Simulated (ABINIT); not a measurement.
**BaF2 (Fm-3m): refractive index against wavelength**

The refractive index of BaF2 (Fm-3m) below the direct gap (6.53 eV on the mesh) is read from one computed spectrum, n = √(Re ε).

Cell: a, b, c = 4.384, 4.384, 4.384 Å (primitive vectors), 3 atoms.

Method: ABINIT 10.8.3, LDA, independent particles, k-mesh 9×9×9, Lorentzian half width 0.04 eV.

Launch of the response step: `optic optic.abi`. The run took 56 s, its band step included, on 4 threads of Arm Neoverse V2 (shared host).

| wavelength (nm) | photon energy E (eV) | n |
| --- | --- | --- |
| 633 | 1.959 | 1.5893 |
| 532 | 2.331 | 1.5951 |
| 450 | 2.755 | 1.6033 |
| 405 | 3.061 | 1.6103 |
| 365 | 3.397 | 1.6192 |
| 308 | 4.025 | ? |
| 266 | 4.661 | 1.6676 |

In the single-oscillator model n² − 1 = E₀E_d/(E₀² − E²), so 1/(n² − 1) = E₀/E_d − E²/(E₀E_d) is linear in E².

Working, on the rows shown:

| x = E² (eV²) | y = 1/(n² − 1) |
| --- | --- |
| 3.83641 | 0.655362 |
| 5.43137 | 0.647524 |
| 7.59115 | 0.636711 |
| 9.37179 | 0.62772 |
| 11.5384 | 0.616596 |
| 21.7255 | 0.561517 |

Means: x̄ = 9.9158, ȳ = 0.62424. Σ(x − x̄)(y − ȳ) = -1.078, Σ(x − x̄)² = 204.9. Slope = -1.078 / 204.9 = -0.00526; intercept = ȳ − slope · x̄ = 0.6764. Turned back into n, the line misses the rows shown by at most 0.00073.

Question: Fill in the last column of the withheld row.

Answer: At x = 16.204 the line gives y = 0.59116, that is 1.6406. The run gave 1.6398, so the interpolation is off by 0.00081, 1.0 % of the range in the table.

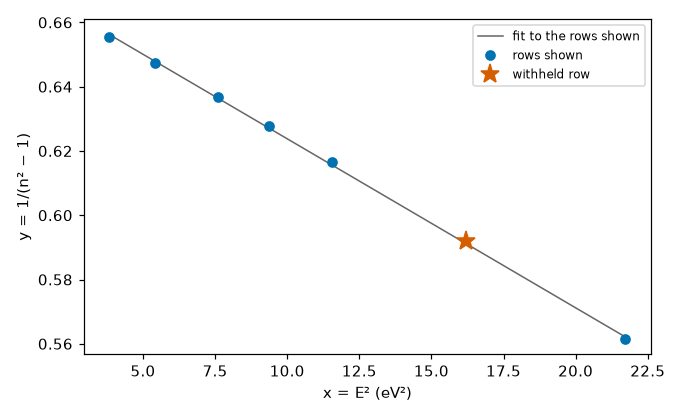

Refitted with all rows, the slope is -0.005239 and the intercept 0.6763. These give E₀ = √(intercept/−slope) = 11.36 eV and E_d = E₀/intercept = 16.8 eV; E₀ is 1.7 times the direct gap. The electronic limit at long wavelengths, without lattice vibrations, is n = √(1 + 1/intercept) = 1.574. Excitons are left out and so are local fields; LDA gaps are as a rule too small. The values come from a sum over the points of one k-mesh and carry its error, which grows as the direct gap shrinks. Spin-orbit coupling is left out.
